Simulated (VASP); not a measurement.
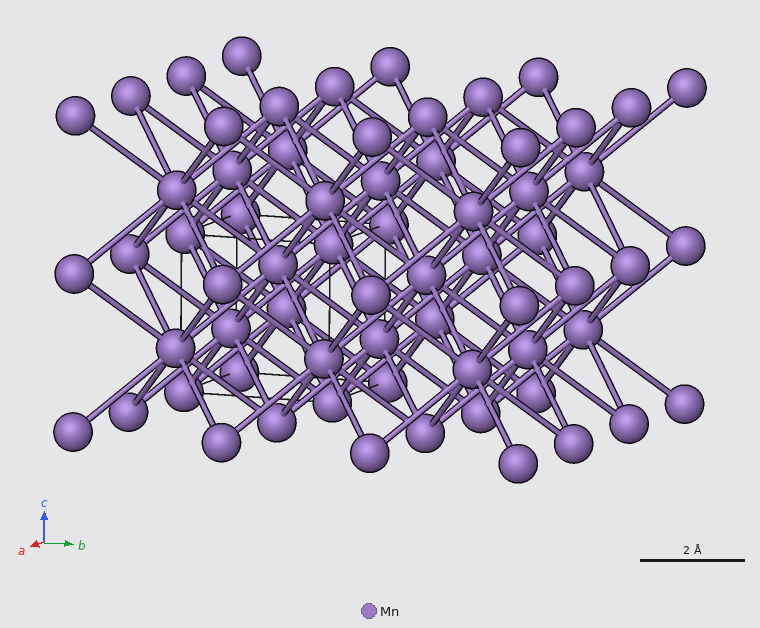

The structure as given in the input (ball-and-stick view of the cell of the calculation, repeated 3 × 3 × 2, seen slightly off an axis). Near neighbours in the crystal (not all of them lie inside the picture): Mn has 8 Mn at 2.63 to 2.73 Å.

Run report: Mn, core levels calculation (part 1 of 2)

- system: Mn (2 atoms in the cell)
- method: Kohn-Sham DFT of a periodic cell, SCAN, DFT+U, VASP PAW PBE potentials, recommended, spin-polarised (VASP 6.6.1)

The structure derives from an entry of the Crystallography Open Database. It belongs to a series of runs on one base structure; here: cell strained at random at fixed volume.

**OSZICAR**
```
N       E                     dE             d eps       ncg     rms          rms(c)
DAV:   1     0.239936125196E+03    0.23994E+03   -0.16380E+04 24860   0.205E+03
DAV:   2    -0.276945443669E+02   -0.26763E+03   -0.26481E+03 24923   0.531E+02
DAV:   3    -0.378769447589E+02   -0.10182E+02   -0.10054E+02 28417   0.122E+02
DAV:   4    -0.380691814649E+02   -0.19224E+00   -0.19162E+00 30424   0.165E+01
DAV:   5    -0.380736653963E+02   -0.44839E-02   -0.44832E-02 29508   0.252E+00    0.147E+01
DAV:   6    -0.337555860011E+02    0.43181E+01   -0.31277E+01 24860   0.693E+01    0.153E+01
DAV:   7    -0.341001557024E+02   -0.34457E+00   -0.17446E+00 25929   0.168E+01    0.574E+00
DAV:   8    -0.342358104497E+02   -0.13565E+00   -0.46258E-01 26436   0.652E+00    0.264E+00
DAV:   9    -0.342606332099E+02   -0.24823E-01   -0.18006E-01 24870   0.383E+00    0.835E-01
DAV:  10    -0.342518811388E+02    0.87521E-02   -0.27704E-01 24821   0.464E+00    0.290E-01
DAV:  11    -0.342502173521E+02    0.16638E-02   -0.13708E-01 24820   0.349E+00    0.143E-01
DAV:  12    -0.342437524333E+02    0.64649E-02   -0.38635E-02 24830   0.181E+00    0.903E-02
DAV:  13    -0.342444361965E+02   -0.68376E-03   -0.91018E-03 24942   0.918E-01    0.547E-02
DAV:  14    -0.342439233788E+02    0.51282E-03   -0.59933E-03 24821   0.806E-01    0.280E-02
DAV:  15    -0.342436473464E+02    0.27603E-03   -0.20557E-03 25140   0.529E-01    0.126E-02
DAV:  16    -0.342436221720E+02    0.25174E-04   -0.19400E-04 25784   0.156E-01    0.855E-03
DAV:  17    -0.342436436151E+02   -0.21443E-04   -0.17102E-05 26757   0.439E-02    0.534E-03
DAV:  18    -0.342436572350E+02   -0.13620E-04   -0.14364E-05 24896   0.385E-02    0.403E-03
DAV:  19    -0.342436404978E+02    0.16737E-04   -0.10113E-05 24838   0.387E-02    0.127E-03
DAV:  20    -0.342436434128E+02   -0.29150E-05   -0.36948E-06 23617   0.215E-02    0.816E-04
DAV:  21    -0.342436462984E+02   -0.28856E-05   -0.23811E-07 12411   0.605E-03    0.867E-04
DAV:  22    -0.342436464251E+02   -0.12666E-06   -0.27937E-07 12410   0.598E-03
   1 F= -.34243646E+02 E0= -.34243964E+02  d E =0.951507E-03  mag=     0.0000
```

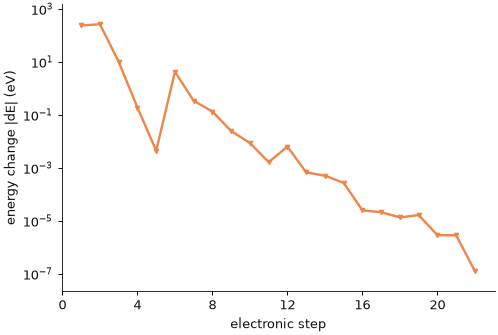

Convergence of the self-consistent field: energy change |dE| against the electronic step. It takes 22 electronic steps. The density is held fixed in the first few steps, and dE rises again when its update begins.

**Parts of OUTCAR**
```
SYSTEM = Mn
   PREC = Accurate
   ENCUT = 520
   EDIFF = 1E-6
   ISMEAR = 1
   LREAL = .False.
   LASPH = .True.
   NELM = 150
   ISIF = 2
   ISPIN = 2
   LORBIT = 11
   METAGGA = SCAN

 ion  position               nearest neighbor table
   1  0.998  0.023  0.998-   2 2.63   2 2.63   2 2.64   2 2.64   2 2.67   2 2.67   2 2.73   2 2.73

   2  0.498  0.523  0.498-   1 2.63   1 2.63   1 2.64   1 2.64   1 2.67   1 2.67   1 2.73   1 2.73

  LATTYP: Found a triclinic cell.
 ALAT       =     3.0836079692
 B/A-ratio  =     1.3968700603
 C/A-ratio  =     1.7080631141
 COS(alpha) =     0.0002138171
 COS(beta)  =     0.5748894771
 COS(gamma) =     0.7034924764

  Lattice vectors:

 A1 = (  -0.0542420000,  -3.0830170000,   0.0264970000)
 A2 = (  -0.0209170000,  -3.0565200000,  -3.0349530000)
 A3 = (   3.0126160000,  -3.0552720000,   3.0546220000)

Analysis of symmetry for initial positions (statically):
=====================================================================
 Subroutine PRICEL returns following result:

  LATTYP: Found a triclinic cell.
 ALAT       =     2.6334985153
 B/A-ratio  =     1.1626154379
 C/A-ratio  =     1.1709169196
 COS(alpha) =     0.0174360389
 COS(beta)  =     0.5748894771
 COS(gamma) =     0.5786935820

  Lattice vectors:

 A1 = (   1.5063080000,  -1.5276360000,   1.5273110000)
 A2 = (  -0.0333250000,  -0.0264970000,   3.0614500000)
 A3 = (  -0.0542420000,  -3.0830170000,   0.0264970000)

   2 primitive cells build up your supercell.

 Routine SETGRP: Setting up the symmetry group for a
 triclinic supercell.

 Subroutine GETGRP returns: Found  2 space group operations
 (whereof  1 operations were pure point group operations)
 out of a pool of  2 trial point group operations.

The static configuration has the point symmetry C_1 .
 The point group associated with its full space group is S_2 .

Analysis of symmetry for dynamics (positions and initial velocities):
=====================================================================
 Subroutine PRICEL returns following result:

  LATTYP: Found a triclinic cell.
 ALAT       =     2.6334985153
 B/A-ratio  =     1.1626154379
 C/A-ratio  =     1.1709169196
 COS(alpha) =     0.0174360389
 COS(beta)  =     0.5748894771
 COS(gamma) =     0.5786935820

  Lattice vectors:

 A1 = (   1.5063080000,  -1.5276360000,   1.5273110000)
 A2 = (  -0.0333250000,  -0.0264970000,   3.0614500000)
 A3 = (  -0.0542420000,  -3.0830170000,   0.0264970000)

   2 primitive cells build up your supercell.

 Routine SETGRP: Setting up the symmetry group for a
 triclinic supercell.

 Subroutine GETGRP returns: Found  2 space group operations
 (whereof  1 operations were pure point group operations)
 out of a pool of  2 trial point group operations.

The dynamic configuration has the point symmetry C_1 .
 The point group associated with its full space group is S_2 .

Analysis of structural, dynamic, and magnetic symmetry:
=====================================================================
 Subroutine PRICEL returns following result:

  LATTYP: Found a triclinic cell.
 ALAT       =     2.6334985153
 B/A-ratio  =     1.1626154379
 C/A-ratio  =     1.1709169196
 COS(alpha) =     0.0174360389
 COS(beta)  =     0.5748894771
 COS(gamma) =     0.5786935820

  Lattice vectors:

 A1 = (   1.5063080000,  -1.5276360000,   1.5273110000)
 A2 = (  -0.0333250000,  -0.0264970000,   3.0614500000)
 A3 = (  -0.0542420000,  -3.0830170000,   0.0264970000)

   2 primitive cells build up your supercell.

 Routine SETGRP: Setting up the symmetry group for a
 triclinic supercell.

 Subroutine GETGRP returns: Found  2 space group operations
 (whereof  1 operations were pure point group operations)
 out of a pool of  2 trial point group operations.

The overall configuration has the point symmetry C_1 .
 The point group associated with its full space group is S_2 .

 Subroutine INISYM returns: Found  2 space group operations
 (whereof  1 operations are pure point group operations),
 and found     2 'primitive' translations

----------------------------------------------------------------------------------------

                                     Primitive cell

  volume of cell :      14.6233

  direct lattice vectors                    reciprocal lattice vectors
     1.506308000 -1.527636000  1.527311000     0.645395304 -0.011295420  0.006927601
    -0.033325000 -0.026497000  3.061450000    -0.319233851  0.008394628  0.323240283
    -0.054242000 -3.083017000  0.026497000    -0.317049942 -0.318832865 -0.006210718

  length of vectors
     2.633498515  3.061746029  3.083607969     0.645531313  0.454384201  0.449681703

  position of ions in fractional coordinates (direct lattice)
     0.995714000  0.000576000  0.979485000

  ion indices of the primitive-cell ions
   primitive index   ion index
                 1           1

----------------------------------------------------------------------------------------

 KPOINTS: Automatic mesh

Automatic generation of k-mesh.
 Grid dimensions read from file:
 generate k-points for:    9    9    9

 Generating k-lattice:

  Cartesian coordinates                     Fractional coordinates (reciprocal lattice)
     0.035855295 -0.000627523  0.000384867     0.111111111 -0.000000000  0.000000000
    -0.000627523  0.036053397  0.000305213    -0.000000000  0.111111111  0.000000000
     0.000384867  0.000305213  0.036300454     0.000000000  0.000000000  0.111111111

  Length of vectors
     0.035862851  0.036060150  0.036303777

  Shift w.r.t. Gamma in fractional coordinates (k-lattice)
     0.000000000  0.000000000  0.000000000

 Subroutine IBZKPT returns following result:
 ===========================================

 Found    365 irreducible k-points:

 Following reciprocal coordinates:
            Coordinates               Weight
  0.000000  0.000000  0.000000      1.000000
  0.111111  0.000000  0.000000      2.000000
  0.222222 -0.000000  0.000000      2.000000
  0.333333  0.000000  0.000000      2.000000
  0.444444 -0.000000  0.000000      2.000000
  0.000000  0.111111  0.000000      2.000000
  0.111111  0.111111  0.000000      2.000000
  0.222222  0.111111  0.000000      2.000000
  0.333333  0.111111  0.000000      2.000000
  0.444444  0.111111  0.000000      2.000000
 -0.444444  0.111111 -0.000000      2.000000
 -0.333333  0.111111 -0.000000      2.000000
 -0.222222  0.111111 -0.000000      2.000000
 -0.111111  0.111111 -0.000000      2.000000
  0.000000  0.222222 -0.000000      2.000000
  0.111111  0.222222  0.000000      2.000000
  0.222222  0.222222  0.000000      2.000000
  0.333333  0.222222  0.000000      2.000000
  0.444444  0.222222  0.000000      2.000000
 -0.444444  0.222222 -0.000000      2.000000
 -0.333333  0.222222 -0.000000      2.000000
 -0.222222  0.222222 -0.000000      2.000000
 -0.111111  0.222222  0.000000      2.000000
  0.000000  0.333333  0.000000      2.000000
 [... further k-points ...]
   k-points           NKPTS =    365   k-points in BZ     NKDIM =    365   number of bands    NBANDS=     17
   number of dos      NEDOS =    301   number of ions     NIONS =      2
   total plane-waves  NPLWV =  13824
   dimension x,y,z NGX =    24 NGY =   24 NGZ =   24
   dimension x,y,z NGXF=    48 NGYF=   48 NGZF=   48
   ions per type =               2
   NGX,Y,Z   is equivalent  to a cutoff of  12.87, 12.94, 13.03 a.u.
   NGXF,Y,Z  is equivalent  to a cutoff of  25.73, 25.88, 26.06 a.u.
 SYSTEM =  Mn
   PREC   = accura    normal or accurate (medium, high low for compatibility)
   ISTART =      0    job   : 0-new  1-cont  2-samecut
   ICHARG =      2    charge: 1-file 2-atom 10-const
   ISPIN  =      2    spin polarized calculation?
   LNONCOLLINEAR =      F non collinear calculations
   LSORBIT =      F    spin-orbit coupling
   LASPH  =      T    aspherical Exc in radial PAW
   ENCUT  =  520.0 eV  38.22 Ry    6.18 a.u.   5.77  5.73  5.69*2*pi/ulx,y,z
   NELM   =    150;   NELMIN=  2; NELMDL= -5     # of ELM steps
   EDIFF  = 0.1E-05   stopping-criterion for ELM
   LREAL  =      F    real-space projection
   EDIFFG = 0.1E-04   stopping-criterion for IOM
   NSW    =      0    number of steps for IOM
   IBRION =     -1    ionic relax: 0-MD 1-quasi-New 2-CG
   NFREE  =      0    steps in history (QN), initial steepest desc. (CG)
   ISIF   =      2    stress and relaxation
   ISYM   =      2    0-nonsym 1-usesym 2-fastsym
   POTIM  = 0.5000    time-step for ionic-motion
   TEBEG  =    0.0;   TEEND  =   0.0 temperature during run
   PSTRESS=    0.0 pullay stress
   NELECT =      26.0000    total number of electrons
   NUPDOWN=      -1.0000    fix difference up-down
   EMIN   =  10.00;   EMAX   =-10.00  energy-range for DOS
   EFERMI =   0.00;   METHOD = LEGACY
   ISMEAR =     1;   SIGMA  =   0.10  broadening in eV -4-tet -1-fermi 0-gaus
   EFERMI_NEDOS =   21; number of points for ismear=-14 and -15
   IALGO  =     38    algorithm
   IMIX   =      4    mixing-type and parameters
     AMIX     =   0.40;   BMIX     =  1.00
     AMIX_MAG =   1.60;   BMIX_MAG =  1.00
  volume/ion in A,a.u.               =      14.62        98.68
  Fermi-wavevector in a.u.,A,eV,Ry     =   1.574131  2.974677 33.713731  2.477889
  Thomas-Fermi vector in A             =   2.675312
   LORBIT       =     11    0 simple, 1 ext, 2 COOP (PROOUT), +10 PAW based schemes
 LDA+U is selected, type is set to LDAUTYPE =  2
   angular momentum for each species LDAUL =     2
   U (eV)           for each species LDAUU =   3.0
   J (eV)           for each species LDAUJ =   0.0
   METAGGA = SCAN    functional components
   LHFCALC =     F    Hartree Fock is set to
   AEXX    =    0.0000 exact exchange contribution
   IVDW    =     0    specifies the selected vdW correction
   LEPSILON=     F    determine dielectric tensor
   LRPA    =     F    only Hartree local field effects (RPA)
 spin polarized calculation
 Methfessel and Paxton  Order N= 1 SIGMA  =   0.10
  energy-cutoff  :      520.00
  volume of cell :       29.25
 maximum number of plane-waves:       796
   NGX = 11   NGY = 11   NGZ = 11

 number of electron      26.0000000 magnetization      -0.0000000

 number of electron      25.9999985 magnetization       0.0000000

 Free energy of the ion-electron system (eV)
  ---------------------------------------------------
  ext. energy  EPLUGINS =         0.00000000
  ---------------------------------------------------
  free energy    TOTEN  =       -38.07366540 eV

  energy without entropy =      -38.07601872  energy(sigma->0) =      -38.07444984

atom =   1  type =  1  l = 2

 onsite density matrix

spin component  1
```

Run time: the VASP run behind this (2 atoms in its input) took 9.4 min (wall time) on one MPI rank of Intel Xeon Platinum 8559C (Emerald Rapids). Command: `mpirun -np 1 vasp_std > vasp.out`. The host was shared with other jobs.
